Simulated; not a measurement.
**Geometry relaxation of MoTe$_{2}$ (part 1 of 2)**

MoTe$_{2}$ (slab, 6 atoms in the cell), computed with DFT PBE+D3(BJ), scalar-relativistic, plane waves, PAW, no spin polarisation.

The structure derives from an entry of the Crystallography Open Database. It belongs to a series of runs on one base structure; here: clean surface, atoms relaxed.

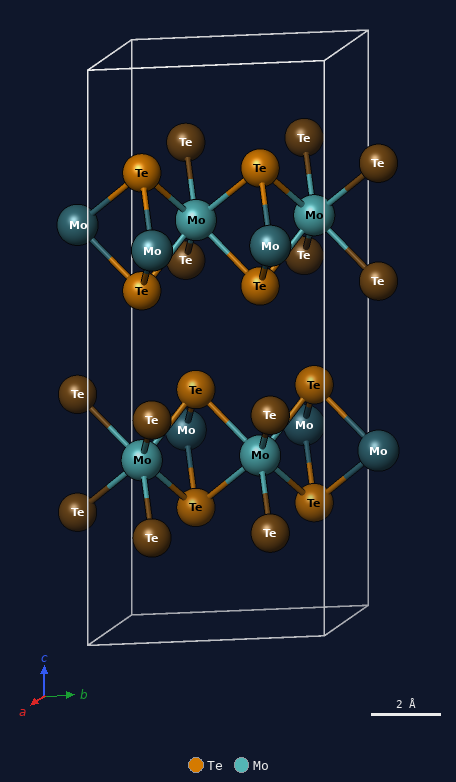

The starting structure (ball-and-stick view of the 1 × 2 repeat of the cell, with the vacuum cut short, seen slightly off an axis; neighbours outside the cell are drawn fainter). Near neighbours in the crystal (not all of them lie inside the picture): Te has 3 Mo at 2.72 Å; Mo has 6 Te at 2.72 Å.

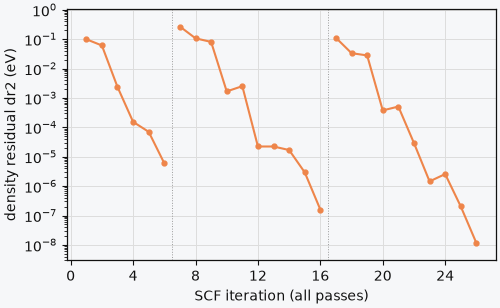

Convergence of the self-consistent field: density residual dr2 against the SCF iteration. The dotted lines part the SCF passes of the relaxation: geometry steps, rejected trials and re-solves on a re-selected basis. The passes take 6, 10 and 10 iterations.

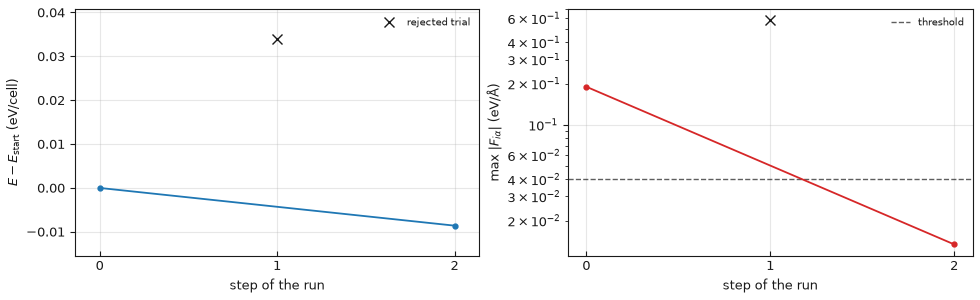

Progress of the relaxation, step by step (the first geometry is step 0 here and step 1 in the log).

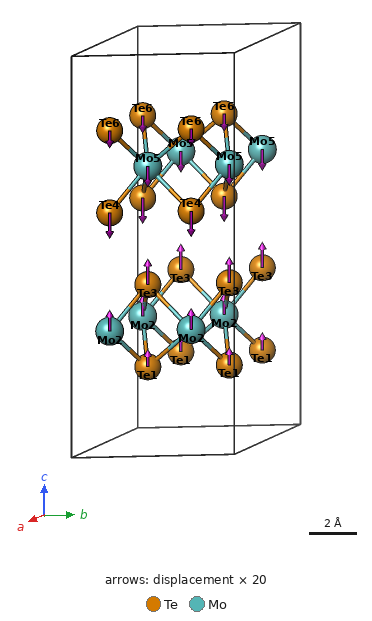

The starting structure with the displacements as pink arrows, magnified 20 times (ball-and-stick view of the 2 × 2 repeat of the cell, with the vacuum cut short, seen slightly off an axis). The largest moves, 0.057 Å, are those of Te3 and Te4. By element the largest moves are Te 0.057 Å, Mo 0.048 Å. The cell doesn't change. Among the contacts that change: Mo2–Te3 2.716 → 2.722 Å. After 2 geometry steps the energy has fallen by 8.6 meV per cell of the calculation. The largest force component goes from 0.19 to 0.013 eV/Å. The line search rejected the trial step at point 1 (counted from 0) and went back. (Atoms are counted from 1 in the order of the input.)

The input that produced these results follows, with the program's output.

Input
```yaml
crystal:
  lattice:
    - [3.51819975, 0.0, 0.0]
    - [-1.75909988, 3.04685036, 0.0]
    - [0.0, 0.0, 28.5919885988]
  atoms:
    - { symbol: Te, position: [0.33333333, 0.66666667, 0.3147734887] }
    - { symbol: Mo, position: [0.66666667, 0.33333333, 0.3778189191] }
    - { symbol: Te, position: [0.33333333, 0.66666667, 0.4408643596] }
    - { symbol: Te, position: [0.66666667, 0.33333333, 0.5591356404] }
    - { symbol: Mo, position: [0.33333333, 0.66666667, 0.6221810809] }
    - { symbol: Te, position: [0.66666667, 0.33333333, 0.6852265113] }
basis:
  ecutwfc: 420.0
  fft_grid_basis: typed
kpoints:
  mp_grid: { grid: [9, 9, 1] }
hamiltonian:
  xc: pbe
  dispersion: d3bj
  pseudopotentials: { kind: paw }
scf:
  occupations: { method: gaussian, width: 0.05 }
output:
  forces: true
  eigenvalues: true
efield:
  axis: 3
  dipole_correction: true
  ramp_width: 0.04
relax:
  adjacent_minimum: "off"
  f_tol: 0.04
  max_steps: 40
```

Launched with:
```bash
dft run input.yaml --threads 2 --pin off --max-ram 4423MiB --backend cpu --events-out ev --progress --plain --runs-dir out
```

Log
```
Engine: dft, x86_64-unknown-linux-gnu
Pseudopotentials: kind: paw
Pseudopotential: Te, paw, valence charge 16, recommended cutoff 420 eV (normal), Te.paw
Pseudopotential: Mo, paw, valence charge 14, recommended cutoff 420 eV (normal), Mo.paw
Functional definition: PBE
  parameter kappa = 0.804
  parameter beta = 0.06672455060314922
  exchange = pbe_x(kappa = kappa, mu = beta*pi^2/3)
  correlation = pbe_c(beta = beta)
Crystal: 6 atoms, lattice volume = 306.490 Å³
Basis set: ecut = 420 eV, 5921 PW (Γ), exchange–correlation on 48×48×384 points (8 copies of the dense FFT grid, shifted against one another)
Bands: 56, of which v1, the nominal top of the filled ones, is band 46 counted from 1 (45 counted from 0)
Symmetry: 6 space group operations
k-points: 12 of 81 (time reversal used)
Non-local potential: Te, projectors of the file, l = 0: 2, l = 1: 2, l = 2: 2, l = 3: 2
Non-local potential: Mo, projectors of the file, l = 0: 3, l = 1: 2, l = 2: 2, l = 3: 1
PAW form: soft (Blöchl's): semilocal exchange-correlation on the pseudo side does not see the compensation charge
PAW one-centre angular grid: Te, 590 points (default); XC on 64 Gauss nodes
PAW one-centre angular grid: Mo, 590 points (default); XC on 64 Gauss nodes
Initial density: superposition of atomic densities (neutral atoms: chi_scale 0, normalization atom), corrected by the library's trained network
Initial wavefunctions: pseudopotential atomic-orbital guess
Functional: x = pbe(κ = 0.804, μ = 0.2195149727645171), c = pbe(β = 0.06672455060314922)
SCF iter   1: F=—  HF=-37836.204875 eV  |F-HF|=—  |Δ(HF+E_count)|=         —  Δρ=3.33e-3  dr2=9.95e-2  ethr=1.77e-3  p=0.000 e·Å  D=2.07e-13 V/Å  ΔV_dip=-0.00 eV  dr2_dipole=5.54e-9  V_vac-E_F(+/−)=4.23/4.23 eV  ⟨swp⟩=11.8  Hψ=3165  notcnv=0
efield: sawtooth ramp at fractional position 0.9800 (placed from the atoms, in the widest stretch of the axis that holds none; the zero of the levels goes with the place), width 0.0400; the density the first Hamiltonian is built on has a dipole p = 0.000 e·Å; the dipole correction subtracts the counter field D = 2.07e-13 V/Å, which shifts the + side's vacuum level by -0.00 eV against the − side's; the planar-averaged density in the ramp window peaks in size at 2.0e-5 e/Å³
preconditioner: auto → Resta (q_TF=auto, 2.232 Å⁻¹)  ε∞=4.0  [insulator: Δε(μ)=1.008 eV  Ē_g=7.317 eV  σ=0.050 eV  W_gap=1.00  n_scr=62 (ndim 8)  ℏωp=12.7 eV  f_vac=0.504  D(μ)=0.00/eV (n_scr^D=0)  ε∞_Penn≈4.0  vacuum switching on, ρ_ref=3.9e-3 e/Å³]
SCF iter   2: F=—  HF=-37836.210331 eV  |F-HF|=—  |Δ(HF+E_count)|=   5.46e-3  Δρ=2.07e-3  dr2=6.10e-2  ethr=1.08e-4  p=-0.000 e·Å  D=-9.75e-6 V/Å  ΔV_dip=0.00 eV  dr2_dipole=9.83e-9  V_vac-E_F(+/−)=4.40/4.40 eV  ⟨swp⟩=2.8  Hψ=1074  notcnv=0  defer=36
SCF iter   3: F=—  HF=-37836.207211 eV  |F-HF|=—  |Δ(HF+E_count)|=   3.12e-3  Δρ=1.43e-3  dr2=2.37e-3  ethr=6.63e-5  p=-0.000 e·Å  D=-3.31e-6 V/Å  ΔV_dip=0.00 eV  dr2_dipole=1.65e-9  V_vac-E_F(+/−)=4.30/4.30 eV  ⟨swp⟩=2.0  Hψ=797  notcnv=0  defer=36
SCF iter   4: F=—  HF=-37836.210511 eV  |F-HF|=—  |Δ(HF+E_count)|=   3.30e-3  Δρ=1.73e-4  dr2=1.54e-4  ethr=2.57e-6  p=-0.000 e·Å  D=-1.85e-5 V/Å  ΔV_dip=0.00 eV  dr2_dipole=1.36e-7  V_vac-E_F(+/−)=4.26/4.26 eV  ⟨swp⟩=2.2  Hψ=860  notcnv=0  defer=36
SCF iter   5: F=—  HF=-37836.210549 eV  |F-HF|=—  |Δ(HF+E_count)|=   3.81e-5  Δρ=1.03e-4  dr2=7.04e-5  ethr=1.68e-7  p=0.000 e·Å  D=2.88e-5 V/Å  ΔV_dip=-0.00 eV  dr2_dipole=1.77e-7  V_vac-E_F(+/−)=4.26/4.26 eV  ⟨swp⟩=2.8  Hψ=1131  notcnv=0  defer=36
SCF iter   6: F=-37836.210554 eV  HF=-37836.210550 eV  |F-HF|=4.25e-6  |Δ(HF+E_count)|=   9.82e-7  Δρ=3.69e-5  dr2=5.98e-6  ethr=4.35e-8  p=-0.000 e·Å  D=-5.95e-6 V/Å  ΔV_dip=0.00 eV  dr2_dipole=1.45e-8  V_vac-E_F(+/−)=4.26/4.26 eV  ⟨swp⟩=13.9  Hψ=2912  notcnv=0
SCF 1 converged in 6 iterations: F = -37836.210554 eV  dr2 = 5.98e-6
  greatest PAW one-centre occupation: 0.998 electrons in one spin orbital (limit 2), on the Mo atom at site 4 (counted from 0), in its partial waves of l = 0
relax step   1: F+E_penalty+E_count = -37836.21055410 eV  Δ(F+E_penalty+E_count) = +0.000e0 eV  max|allowed force component| = 1.900e-1 eV/Å  Δτ_max = 0.0000 Å  (6 SCF iters, dr2 threshold 4.00e-5 eV, accepted)
Initial density: handed on by an earlier stage of this run
Initial wavefunctions: those handed on with the density
iter 1 solved again at ethr=2.93e-4 eV; its pass at ethr=3.10e-3 eV (dr2=2.69e-1 eV) is discarded
SCF iter   1: F=—  HF=-37836.224049 eV  |F-HF|=—  |Δ(HF+E_count)|=         —  Δρ=9.63e-3  dr2=2.69e-1  ethr=2.93e-4  p=-0.000 e·Å  D=-5.95e-6 V/Å  ΔV_dip=0.00 eV  dr2_dipole=3.12e-8  V_vac-E_F(+/−)=4.14/4.14 eV  ⟨swp⟩=1.6  Hψ=2559  notcnv=0  defer=30
efield: sawtooth ramp at fractional position 0.9800 (handed on by an earlier solve), width 0.0400; the density the first Hamiltonian is built on has a dipole p = -0.000 e·Å; the dipole correction subtracts the counter field D = -5.95e-6 V/Å, which shifts the + side's vacuum level by +0.00 eV against the − side's; the planar-averaged density in the ramp window peaks in size at 1.7e-6 e/Å³
preconditioner: auto → Resta (q_TF=auto, 2.232 Å⁻¹)  ε∞=4.1  [insulator: Δε(μ)=0.670 eV  Ē_g=7.276 eV  σ=0.050 eV  W_gap=1.00  n_scr=62 (ndim 8)  ℏωp=12.7 eV  f_vac=0.514  D(μ)=0.00/eV (n_scr^D=0)  ε∞_Penn≈4.1  vacuum switching on, ρ_ref=3.8e-3 e/Å³]
SCF iter   2: F=—  HF=-37836.188506 eV  |F-HF|=—  |Δ(HF+E_count)|=   3.55e-2  Δρ=5.17e-3  dr2=1.07e-1  ethr=2.92e-4  p=0.000 e·Å  D=1.76e-5 V/Å  ΔV_dip=-0.00 eV  dr2_dipole=9.14e-8  V_vac-E_F(+/−)=4.07/4.08 eV  ⟨swp⟩=2.8  Hψ=841  notcnv=0  defer=30
SCF iter   3: F=—  HF=-37836.183544 eV  |F-HF|=—  |Δ(HF+E_count)|=   4.96e-3  Δρ=3.51e-3  dr2=8.07e-2  ethr=1.16e-4  p=-0.000 e·Å  D=-2.52e-5 V/Å  ΔV_dip=0.00 eV  dr2_dipole=2.46e-7  V_vac-E_F(+/−)=4.12/4.12 eV  ⟨swp⟩=2.8  Hψ=942  notcnv=0  defer=30
SCF iter   4: F=—  HF=-37836.176432 eV  |F-HF|=—  |Δ(HF+E_count)|=   7.11e-3  Δρ=6.76e-4  dr2=1.67e-3  ethr=8.77e-5  p=0.000 e·Å  D=2.52e-5 V/Å  ΔV_dip=-0.00 eV  dr2_dipole=1.98e-7  V_vac-E_F(+/−)=4.13/4.13 eV  ⟨swp⟩=2.0  Hψ=828  notcnv=0  defer=31
SCF iter   5: F=—  HF=-37836.176679 eV  |F-HF|=—  |Δ(HF+E_count)|=   2.47e-4  Δρ=3.89e-4  dr2=2.52e-3  ethr=1.81e-6  p=-0.000 e·Å  D=-5.20e-5 V/Å  ΔV_dip=0.00 eV  dr2_dipole=9.49e-7  V_vac-E_F(+/−)=4.11/4.11 eV  ⟨swp⟩=2.5  Hψ=950  notcnv=0  defer=32
SCF iter   6: F=—  HF=-37836.176490 eV  |F-HF|=—  |Δ(HF+E_count)|=   1.89e-4  Δρ=8.11e-5  dr2=2.23e-5  ethr=1.81e-6  p=0.000 e·Å  D=3.14e-5 V/Å  ΔV_dip=-0.00 eV  dr2_dipole=3.09e-7  V_vac-E_F(+/−)=4.13/4.13 eV  ⟨swp⟩=2.0  Hψ=731  notcnv=0  defer=32
SCF iter   7: F=—  HF=-37836.176498 eV  |F-HF|=—  |Δ(HF+E_count)|=   8.26e-6  Δρ=3.58e-5  dr2=2.23e-5  ethr=2.43e-8  p=-0.000 e·Å  D=-1.38e-4 V/Å  ΔV_dip=0.00 eV  dr2_dipole=6.62e-6  V_vac-E_F(+/−)=4.14/4.13 eV  ⟨swp⟩=2.2  Hψ=873  notcnv=0  defer=32
SCF iter   8: F=—  HF=-37836.176498 eV  |F-HF|=—  |Δ(HF+E_count)|=   1.40e-7  Δρ=2.93e-5  dr2=1.69e-5  ethr=2.43e-8  p=0.000 e·Å  D=1.25e-4 V/Å  ΔV_dip=-0.00 eV  dr2_dipole=5.15e-6  V_vac-E_F(+/−)=4.14/4.14 eV  ⟨swp⟩=2.0  Hψ=758  notcnv=0  defer=32
SCF iter   9: F=—  HF=-37836.176498 eV  |F-HF|=—  |Δ(HF+E_count)|=   8.52e-7  Δρ=1.24e-5  dr2=2.94e-6  ethr=1.84e-8  p=0.000 e·Å  D=5.12e-5 V/Å  ΔV_dip=-0.00 eV  dr2_dipole=8.48e-7  V_vac-E_F(+/−)=4.14/4.14 eV  ⟨swp⟩=1.3  Hψ=650  notcnv=0  defer=32
SCF iter  10: F=-37836.176497 eV  HF=-37836.176497 eV  |F-HF|=1.80e-7  |Δ(HF+E_count)|=   1.13e-7  Δρ=3.00e-6  dr2=1.59e-7  ethr=2.45e-9  p=0.000 e·Å  D=1.42e-5 V/Å  ΔV_dip=-0.00 eV  dr2_dipole=5.32e-8  V_vac-E_F(+/−)=4.14/4.14 eV  ⟨swp⟩=13.2  Hψ=2409  notcnv=0
SCF 2 converged in 10 iterations: F = -37836.176497 eV  dr2 = 1.59e-7
  greatest PAW one-centre occupation: 0.998 electrons in one spin orbital (limit 2), on the Mo atom at site 1 (counted from 0), in its partial waves of l = 0
relax step   2: F+E_penalty+E_count = -37836.17649723 eV  Δ(F+E_penalty+E_count) = +3.406e-2 eV  max|allowed force component| = 5.854e-1 eV/Å  Δτ_max = 0.1926 Å  (10 SCF iters, dr2 threshold 2.26e-6 eV, rejected (line search))
```

Run time: a run of the PBE+D3(BJ) relaxation behind this (6 atoms in its input) needed 19 s of wall time on 2 threads of Intel Xeon 6975P-C (Granite Rapids), with a peak memory of 0.66 GiB. The host was shared with other jobs. The program was a development build.
